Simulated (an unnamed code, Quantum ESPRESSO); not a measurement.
**Optical response of a layer of MoS2**

Wanted: the polarisability per area and the absorbance of a MoS2 sheet. The cell is first relaxed with the unnamed code.

Main program and level: Quantum ESPRESSO 7.5; DFT, PBE, plane waves with norm-conserving potentials (PseudoDojo), scalar-relativistic, independent-particle optical response without local fields and without the non-local commutator.

## 1. The structure

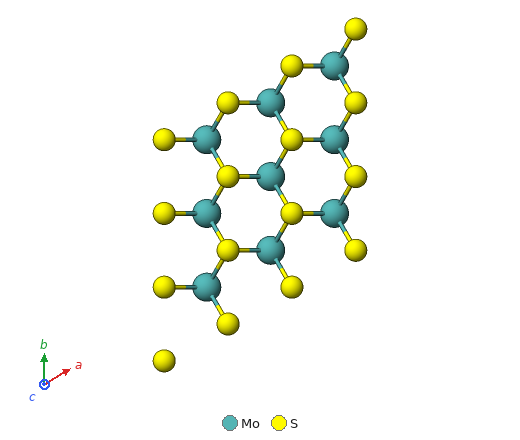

The cell as given, from above (molybdenum teal, sulfur yellow). 3×3×1 cells are drawn. Bonds to atoms that aren't drawn are left out. Some periodic images of atoms are drawn too.

The cell holds 3 atoms: 1 Mo and 2 S. Its edges and angles: a = 3.160 Å, b = 3.160 Å, c = 29.962 Å, α = 90.0°, β = 90.0°, γ = 60.0°. It derives from MoS2. One layer cut from layered MoS2. Vacuum lies along c. The height across the vacuum is the one that the program set for its solve, not the one typed.

## 2. Relaxation

Spectra hang on bond lengths, so the cell is first brought to its minimum.

This step: DFT, PBE, plane-wave PAW, default files, scalar-relativistic, relaxation (unnamed code).

input.yaml

```yaml
crystal:
  lattice:
    - [3.1600000023, 0.0, 0.0]
    - [1.5800000012, 2.736640278, 0.0]
    - [0.0, 0.0, 19.08115]
  atoms:
    - { symbol: Mo, position: [0.6666666667, 0.6666666667, 0.50016115] }
    - { symbol: S, position: [0.0, 0.0, 0.41926194] }
    - { symbol: S, position: [0.0, 0.0, 0.58073806] }
  periodic: [true, true, false]
kpoints:
  mp_grid: { grid: [8, 8, 1] }
scf:
  occupations: { method: fermi_dirac, width: 0.05 }
hamiltonian:
  xc: pbe
output:
  forces: true
  stress: true
relax:
  f_tol: 0.02
  max_steps: 50
  cell: {}
```

Command:

```console
$ dft run input.yaml --threads 4 --pin off --max-ram 8192MiB --backend cpu --events-out ev --progress --plain --runs-dir out
```

Numbers of over 12 decimals in the logs are rounded to 6 here.

What it wrote:

```text
Warning: crystal.periodic: the lattice vector that does not repeat stood 0.000° off the slab's normal, 19.081 Å along it as the deck builds it. The run solves the slab on a vector along the normal, 29.962 Å long, with every atom where it was (on the deck's vector they left 16.00 Å outside them, and the widest stretch free of ions among them is 1.54 Å). A fractional position that the run reports is one of the run's ce [...]
crystal.periodic: the lattice vector that does not repeat stood 0.000° off the slab's normal, 19.081 Å along it as the deck builds it. The run solves the slab on a vector along the normal, 29.962 Å long, with every atom where it was (on the deck's vector they left 16.00 Å outside them, and the widest stretch free of ions among them is 1.54 Å). A fractional position that the run reports is one of the run's cell, which [...]
Engine: dft, aarch64-unknown-linux-gnu
Pseudopotentials: kind: paw
Pseudopotential: Mo, paw, valence charge 14, recommended cutoff 420 eV (normal), Mo.paw
Pseudopotential: S, paw, valence charge 6, recommended cutoff 420 eV (normal), S.paw
Functional definition: PBE
  parameter kappa = 0.804
  parameter beta = 0.066725
  exchange = pbe_x(kappa = kappa, mu = beta*pi^2/3)
  correlation = pbe_c(beta = beta)
Crystal: 3 atoms, lattice volume = 259.107 Å³
Basis set: ecut = 420 eV, 4997 PW (Γ), exchange–correlation on 48×48×432 points (8 copies of the dense FFT grid, shifted against one another)
Bands: 17, of which v1, the nominal top of the filled ones, is band 13 counted from 1 (12 counted from 0)
Symmetry: 6 space group operations
Space group: P3m1 (ITA 156), of the structure as read, at distance tolerance 6.4e-5 Å
k-points: 10 of 64 (time reversal used)
Non-local potential: Mo, projectors of the file, l = 0: 3, l = 1: 2, l = 2: 2, l = 3: 1
Non-local potential: S, projectors of the file, l = 0: 2, l = 1: 2, l = 2: 2
PAW form: soft (Blöchl's): semilocal exchange-correlation on the pseudo side does not see the compensation charge
PAW one-centre angular grid: Mo, 590 points (default); XC on 64 Gauss nodes
PAW one-centre angular grid: S, 110 points (default); XC on 64 Gauss nodes
Initial density: superposition of atomic densities (neutral atoms: chi_scale 0, normalization atom), corrected by the library's trained network
Initial wavefunctions: pseudopotential atomic-orbital guess
Functional: x = pbe(κ = 0.804, μ = 0.219515), c = pbe(β = 0.066725)
SCF iter   1: F=—  HF=-6762.783549 eV  |F-HF|=—  |Δ(HF+E_count)|=         —  Δρ=2.57e-3  dr2=7.86e-3  ethr=1.77e-3  ⟨swp⟩=14.5  Hψ=1714  notcnv=0
preconditioner: auto → none  [insulator: Δε(μ)=1.825 eV  Ē_g=8.194 eV  σ=0.050 eV  W_gap=1.00  n_scr=16 (ndim 8)  ℏωp=9.8 eV  f_vac=0.766  D(μ)=0.00/eV (n_scr^D=0)  ε∞_Penn≈2.4]
SCF iter   2: F=—  HF=-6762.792383 eV  |F-HF|=—  |Δ(HF+E_count)|=   8.83e-3  Δρ=2.05e-3  dr2=2.17e-2  ethr=3.02e-5  ⟨swp⟩=3.6  Hψ=551  notcnv=0
SCF iter   3: F=—  HF=-6762.791218 eV  |F-HF|=—  |Δ(HF+E_count)|=   1.17e-3  Δρ=1.24e-3  dr2=5.07e-3  ethr=3.02e-5  ⟨swp⟩=3.0  Hψ=366  notcnv=0
SCF iter   4: F=—  HF=-6762.792479 eV  |F-HF|=—  |Δ(HF+E_count)|=   1.26e-3  Δρ=4.94e-4  dr2=2.69e-3  ethr=1.95e-5  ⟨swp⟩=2.5  Hψ=235  notcnv=0
SCF iter   5: F=—  HF=-6762.792410 eV  |F-HF|=—  |Δ(HF+E_count)|=   6.98e-5  Δρ=1.33e-4  dr2=2.82e-5  ethr=1.03e-5  ⟨swp⟩=2.5  Hψ=232  notcnv=0
SCF iter   6: F=—  HF=-6762.792441 eV  |F-HF|=—  |Δ(HF+E_count)|=   3.18e-5  Δρ=5.65e-5  dr2=4.94e-6  ethr=1.09e-7  ⟨swp⟩=4.2  Hψ=431  notcnv=0
SCF iter   7: F=—  HF=-6762.792444 eV  |F-HF|=—  |Δ(HF+E_count)|=   2.50e-6  Δρ=1.04e-5  dr2=3.89e-7  ethr=1.90e-8  ⟨swp⟩=3.4  Hψ=345  notcnv=0
SCF iter   8: F=-6762.792444 eV  HF=-6762.792444 eV  |F-HF|=1.50e-7  |Δ(HF+E_count)|=   2.54e-7  Δρ=3.48e-6  dr2=1.60e-8  ethr=3.85e-10  ⟨swp⟩=7.7  Hψ=889  notcnv=0
SCF 1 converged in 8 iterations: F = -6762.792444 eV  dr2 = 1.60e-8
  greatest PAW one-centre occupation: 0.998 electrons in one spin orbital (limit 2), on the Mo atom at site 0 (counted from 0), in its partial waves of l = 0
relax step   1: F+E_penalty+E_count = -6762.79244425 eV  Δ(F+E_penalty+E_count) = +0.000e0 eV  max|allowed force component| = 6.409e-1 eV/Å  Δτ_max = 0.0000 Å  P = +2.498 N/m  Ω = 259.107 Å³  fix = [c, alpha, beta]  reactions: c +0.000 N/m  (8 SCF iters, dr2 threshold 1.00e-7 eV, accepted)
Crystal: 3 atoms, lattice volume = 261.956 Å³
Basis set: ecut = 420 eV, 5129 PW (Γ), exchange–correlation on 48×48×432 points (8 copies of the dense FFT grid, shifted against one another)
Initial density: handed on by an earlier stage of this run
Initial wavefunctions: those handed on with the density
iter 1 solved again at ethr=4.34e-5 eV; its pass at ethr=3.10e-3 eV (dr2=1.13e-2 eV) is discarded
SCF iter   1: F=—  HF=-6762.815729 eV  |F-HF|=—  |Δ(HF+E_count)|=         —  Δρ=1.42e-3  dr2=1.08e-2  ethr=4.34e-5  ⟨swp⟩=2.2  Hψ=1513  notcnv=0
preconditioner: auto → none  [insulator: Δε(μ)=1.957 eV  Ē_g=8.021 eV  σ=0.050 eV  W_gap=1.00  n_scr=16 (ndim 8)  ℏωp=9.7 eV  f_vac=0.765  D(μ)=0.00/eV (n_scr^D=0)  ε∞_Penn≈2.5]
SCF iter   2: F=—  HF=-6762.820820 eV  |F-HF|=—  |Δ(HF+E_count)|=   5.09e-3  Δρ=2.39e-3  dr2=5.04e-2  ethr=4.14e-5  ⟨swp⟩=3.1  Hψ=400  notcnv=0  recentre
SCF iter   3: F=—  HF=-6762.814250 eV  |F-HF|=—  |Δ(HF+E_count)|=   6.57e-3  Δρ=7.22e-4  dr2=2.00e-3  ethr=4.14e-5  ⟨swp⟩=3.2  Hψ=379  notcnv=0
SCF iter   4: F=—  HF=-6762.814554 eV  |F-HF|=—  |Δ(HF+E_count)|=   3.04e-4  Δρ=4.80e-4  dr2=6.33e-3  ethr=7.69e-6  ⟨swp⟩=2.8  Hψ=355  notcnv=0  recentre
SCF iter   5: F=—  HF=-6762.814000 eV  |F-HF|=—  |Δ(HF+E_count)|=   5.54e-4  Δρ=2.09e-4  dr2=6.87e-5  ethr=7.69e-6  ⟨swp⟩=2.4  Hψ=223  notcnv=0
SCF iter   6: F=—  HF=-6762.813976 eV  |F-HF|=—  |Δ(HF+E_count)|=   2.38e-5  Δρ=7.84e-5  dr2=8.68e-6  ethr=2.64e-7  ⟨swp⟩=3.7  Hψ=376  notcnv=0
SCF iter   7: F=—  HF=-6762.813977 eV  |F-HF|=—  |Δ(HF+E_count)|=   6.10e-7  Δρ=3.11e-5  dr2=1.27e-6  ethr=3.34e-8  ⟨swp⟩=2.6  Hψ=293  notcnv=0
SCF iter   8: F=-6762.813977 eV  HF=-6762.813977 eV  |F-HF|=6.77e-8  |Δ(HF+E_count)|=   1.22e-7  Δρ=6.46e-6  dr2=1.06e-7  ethr=1.15e-9  ⟨swp⟩=7.4  Hψ=849  notcnv=0
SCF 2 converged in 8 iterations: F = -6762.813977 eV  dr2 = 1.06e-7
relax step   2: F+E_penalty+E_count = -6762.81397715 eV  Δ(F+E_penalty+E_count) = -2.153e-2 eV  max|allowed force component| = 1.581e-1 eV/Å  Δτ_max = 0.0340 Å  P = +0.086 N/m  Ω = 261.956 Å³  energy of the carried Pulay correction = -6.586e-5 eV  fix = [c, alpha, beta]  reactions: c +0.000 N/m  (8 SCF iters, dr2 threshold 3.00e-7 eV, accepted)
Crystal: 3 atoms, lattice volume = 263.815 Å³
Basis set: ecut = 420 eV, 5225 PW (Γ), exchange–correlation on 48×48×432 points (8 copies of the dense FFT grid, shifted against one another)
iter 1 solved again at ethr=2.36e-6 eV; its pass at ethr=3.10e-3 eV (dr2=6.13e-4 eV) is discarded
SCF iter   1: F=—  HF=-6762.815716 eV  |F-HF|=—  |Δ(HF+E_count)|=         —  Δρ=4.77e-4  dr2=5.78e-4  ethr=2.36e-6  ⟨swp⟩=4.6  Hψ=1668  notcnv=0
preconditioner: auto → none  [insulator: Δε(μ)=1.806 eV  Ē_g=8.008 eV  σ=0.050 eV  W_gap=1.00  n_scr=16 (ndim 8)  ℏωp=9.7 eV  f_vac=0.767  D(μ)=0.00/eV (n_scr^D=0)  ε∞_Penn≈2.5]
SCF iter   2: F=—  HF=-6762.815615 eV  |F-HF|=—  |Δ(HF+E_count)|=   1.01e-4  Δρ=2.77e-4  dr2=3.45e-4  ethr=2.22e-6  ⟨swp⟩=3.1  Hψ=340  notcnv=0
SCF iter   3: F=—  HF=-6762.815644 eV  |F-HF|=—  |Δ(HF+E_count)|=   2.89e-5  Δρ=2.85e-4  dr2=6.02e-4  ethr=1.33e-6  ⟨swp⟩=2.8  Hψ=313  notcnv=0
SCF iter   4: F=—  HF=-6762.815566 eV  |F-HF|=—  |Δ(HF+E_count)|=   7.82e-5  Δρ=8.07e-5  dr2=1.68e-5  ethr=1.33e-6  ⟨swp⟩=3.0  Hψ=261  notcnv=0
SCF iter   5: F=—  HF=-6762.815571 eV  |F-HF|=—  |Δ(HF+E_count)|=   4.65e-6  Δρ=7.44e-5  dr2=1.68e-4  ethr=6.44e-8  ⟨swp⟩=4.0  Hψ=425  notcnv=0
SCF iter   6: F=—  HF=-6762.815556 eV  |F-HF|=—  |Δ(HF+E_count)|=   1.48e-5  Δρ=1.42e-5  dr2=3.69e-7  ethr=6.44e-8  ⟨swp⟩=2.4  Hψ=234  notcnv=0
SCF iter   7: F=-6762.815556 eV  HF=-6762.815556 eV  |F-HF|=1.30e-7  |Δ(HF+E_count)|=   1.04e-7  Δρ=5.98e-6  dr2=1.46e-7  ethr=1.15e-9  ⟨swp⟩=7.7  Hψ=863  notcnv=0
SCF 3 converged in 7 iterations: F = -6762.815556 eV  dr2 = 1.46e-7
relax step   3: F+E_penalty+E_count = -6762.81555592 eV  Δ(F+E_penalty+E_count) = -1.579e-3 eV  max|allowed force component| = 1.362e-2 eV/Å  Δτ_max = 0.0127 Å  P = -0.179 N/m  Ω = 263.815 Å³  energy of the carried Pulay correction = -1.085e-4 eV  fix = [c, alpha, beta]  reactions: c -0.000 N/m  (7 SCF iters, dr2 threshold 3.00e-7 eV, accepted)
[...]
relax step   4: F+E_penalty+E_count = -6762.81571277 eV  Δ(F+E_penalty+E_count) = -1.568e-4 eV  max|allowed force component| = 1.048e-3 eV/Å  Δτ_max = 0.0020 Å  P = -0.005 N/m  Ω = 263.181 Å³  energy of the carried Pulay correction = -9.396e-5 eV  fix = [c, alpha, beta]  reactions: c -0.000 N/m  (8 SCF iters, dr2 threshold 4.70e-8 eV, accepted)
Initial wavefunctions: pseudopotential atomic-orbital guess (no wavefunctions were taken with the density)
iter 1 solved again at ethr=1.46e-7 eV; its pass at ethr=3.10e-3 eV (dr2=3.80e-5 eV) is discarded
SCF iter   1: F=—  HF=-6762.815525 eV  |F-HF|=—  |Δ(HF+E_count)|=         —  Δρ=3.12e-5  dr2=8.92e-8  ethr=1.46e-7  ⟨swp⟩=6.6  Hψ=2584  notcnv=0
preconditioner: auto → none  [insulator: Δε(μ)=1.835 eV  Ē_g=8.020 eV  σ=0.050 eV  W_gap=1.00  n_scr=16 (ndim 8)  ℏωp=9.7 eV  f_vac=0.766  D(μ)=0.00/eV (n_scr^D=0)  ε∞_Penn≈2.5]
SCF iter   2: F=—  HF=-6762.815694 eV  |F-HF|=—  |Δ(HF+E_count)|=   1.69e-4  Δρ=1.56e-5  dr2=7.05e-8  ethr=3.43e-10  ⟨swp⟩=4.6  Hψ=479  notcnv=0
SCF iter   3: F=—  HF=-6762.815774 eV  |F-HF|=—  |Δ(HF+E_count)|=   7.99e-5  Δρ=8.85e-6  dr2=1.30e-6  ethr=2.71e-10  ⟨swp⟩=4.0  Hψ=369  notcnv=0  recentre
SCF iter   4: F=—  HF=-6762.815804 eV  |F-HF|=—  |Δ(HF+E_count)|=   3.00e-5  Δρ=1.16e-6  dr2=8.06e-9  ethr=2.71e-10  ⟨swp⟩=3.8  Hψ=347  notcnv=0
SCF iter   5: F=—  HF=-6762.815804 eV  |F-HF|=—  |Δ(HF+E_count)|=   3.21e-7  Δρ=8.87e-7  dr2=5.08e-10  ethr=3.10e-11  ⟨swp⟩=3.2  Hψ=353  notcnv=0
SCF iter   6: F=—  HF=-6762.815805 eV  |F-HF|=—  |Δ(HF+E_count)|=   6.19e-7  Δρ=5.29e-7  dr2=1.04e-10  ethr=1.96e-12  ⟨swp⟩=3.4  Hψ=375  notcnv=0
SCF iter   7: F=—  HF=-6762.815806 eV  |F-HF|=—  |Δ(HF+E_count)|=   7.64e-7  Δρ=9.19e-8  dr2=3.12e-11  ethr=1.00e-12  ⟨swp⟩=2.9  Hψ=272  notcnv=0
SCF iter   8: F=-6762.815806 eV  HF=-6762.815806 eV  |F-HF|=4.55e-10  |Δ(HF+E_count)|=   5.56e-8  Δρ=2.01e-8  dr2=8.62e-13  ethr=1.00e-12  ⟨swp⟩=10.0  Hψ=1113  notcnv=0
SCF 5 converged in 8 iterations: F = -6762.815806 eV  dr2 = 8.62e-13
relax step   5: F+E_penalty+E_count = -6762.81580573 eV  Δ(F+E_penalty+E_count) = -9.296e-5 eV  max|allowed force component| = 1.086e-3 eV/Å  Δτ_max = 0.0000 Å  P = -0.006 N/m  Ω = 263.181 Å³  fix = [c, alpha, beta]  reactions: c -0.000 N/m  stress off target by 5.54e-3 N/m on what of the cell is left free  SCF on the basis re-selected at this cell (its energy is not comparable with the rows above)  (8 SCF iters)
basis re-selected at this cell: Δ(F+E_penalty+E_count) = -9.296e-5 eV, ΔP = -0.000 N/m vs the last step (what re-selecting the basis moved, of the pressure what is left beyond the Pulay correction that the steps carried, after the strain that the cell walked since its last selection, with what the two solves' SCF thresholds leave and, on support functions, any second-order correction that the steps lacked; it is no m [...]
SCF converged after 8 iterations
Free energy (F): -6762.815806 eV
Harris-Foulkes:  -6762.815806 eV  (|F-HF|=4.55e-10)
Internal energy: -6762.815806 eV  (E = F + TS)
E sigma→0 (E₀):  -6762.815806 eV
Fermi energy:    -5.056779 eV
--- Per-component energies (eV) ---
  E_band       = -576.065453
  E_kinetic    = 654.891417
  E_local      = -44008.345831  (includes V_loc(G=0)·N_el)
  E_nonlocal   = 199.060618
  E_hartree    = 21567.968745
  E_xc         = -378.033299
  E_vxc        = -404.341710  (∫ρ·V_xc dr)
  E_paw        = -4401.470336  (= ΣΔE_a)
  E_vpaw       = -153.267436  (= ΣTr[D̂ρ^β])
  E_aug_tail   = 0.000043  (compensation charges beyond the density's cutoff)
  E_ewald      = 19603.112836
  E_smearing   = -0.000000  (= −TS)
  E_closure    = -0.000000  (closes the sum)
  Σ components = -6762.815806   (vs F -6762.815806, Δ=0.00e0)
--- Forces (eV/Å), atoms counted from 1 ---
  atom   1  Mo    -0.00000000    -0.00000000     0.00049388
  atom   2  S      0.00000000    -0.00000000     0.00059186
  atom   3  S     -0.00000000    -0.00000000    -0.00108560
  max |Σ_I F_I| component: 1.38e-7 eV/Å
--- 2D stress c σ (N/m, compression-positive) ---
       -0.005539       0.000000      -0.000000
        0.000000      -0.005539      -0.000000
       -0.000000      -0.000000      -0.000000
  P = ½ c Tr σ = -0.0055 N/m
--- Relaxed structure (4 steps of the walk, 4 accepted, 1 SCFs on fresh bases) ---
  F+E_penalty+E_count = -6762.81580573 eV   max|allowed force component| = 1.086e-3 eV/Å   (the final SCF, on the basis selected at the relaxed cell)
  cell:  # Å, volume = 263.1807 Å³
    - [3.184741, -2.909349966136914e-11, 0]
    - [1.592370, 2.758067, 0]
    - [0, 0, 29.962300134276]
  atoms:
    - { symbol: Mo, position: [0.666667, 0.666667, 0.318453] }
    - { symbol: S, position: [-9.251858538650678e-17, -1.4391779949442987e-17, 0.266297] }
    - { symbol: S, position: [-9.251858538650678e-17, -1.4391779949442987e-17, 0.370610] }
```

The job ended after 5.4 s (4 threads of Arm Neoverse V2, shared host; peak memory 0.47 GiB).

With the open boundary the program solves in a cell lengthened to 30.0 Å along the normal; volumes below are of that cell.

Step by step:

```
step  energy less that of the first step (eV)  largest force component (eV/Å)  volume (Å³)
   1                                   0.0000                          0.6409       259.11
   2                                  -0.0215                          0.1581       261.96
   3                                  -0.0231                          0.0136       263.81
   4                                  -0.0233                          0.0010       263.18
  5*                                  -0.0234                          0.0011       263.18
```

Relaxation steps marked * repeat the geometry before them on a plane-wave basis chosen anew for their cell, so energy and pressure can jump there.

Forces are held to the 6 operations that the run works with; a distortion that breaks them can't arise in this run.

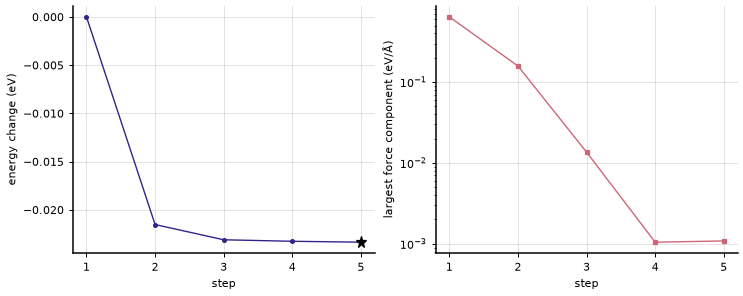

Energy and largest force along the relaxation. Stars mark steps on a basis chosen anew.

```
cell as run  before  after  change
      a (Å)   3.160  3.185  +0.8 %
      b (Å)   3.160  3.185  +0.8 %
```

The atoms that moved most (Å, along periodic axes as changes of fractional coordinates times the final cell, across vacuum about the mean position):

```
atom     dx     dy      dz  length
  S3  0.000  0.000   0.023   0.023
  S2  0.000  0.000  -0.021   0.021
```

The relaxed structure:

```cif
data_structure
_symmetry_space_group_name_H-M 'P 1'
_symmetry_Int_Tables_number 1
_cell_length_a 3.1847
_cell_length_b 3.1847
_cell_length_c 29.9623
_cell_angle_alpha 90.000
_cell_angle_beta 90.000
_cell_angle_gamma 60.000
_cell_volume 263.18
loop_
_atom_site_label
_atom_site_type_symbol
_atom_site_fract_x
_atom_site_fract_y
_atom_site_fract_z
_atom_site_occupancy
Mo1 Mo 0.66667 0.66667 0.31845 1
S2 S 0.00000 0.00000 0.26630 1
S3 S 0.00000 0.00000 0.37061 1
```

The relaxation ends with a largest force component of 0.0011 eV/Å.

[end of part 1 of 4]

[Machine, clock, banner and «Message from routine» lines are left out of the logs.]

[Logs are printed without paths, hosts, clocks, repeated set-up lines and the standing remarks that a program may print on its own settings, such as how far it seeks lower states.]

[Hosts, paths, dates, database ids (printed as entryN), source tags and the programs' standing remarks are cut or masked in the printed files.]
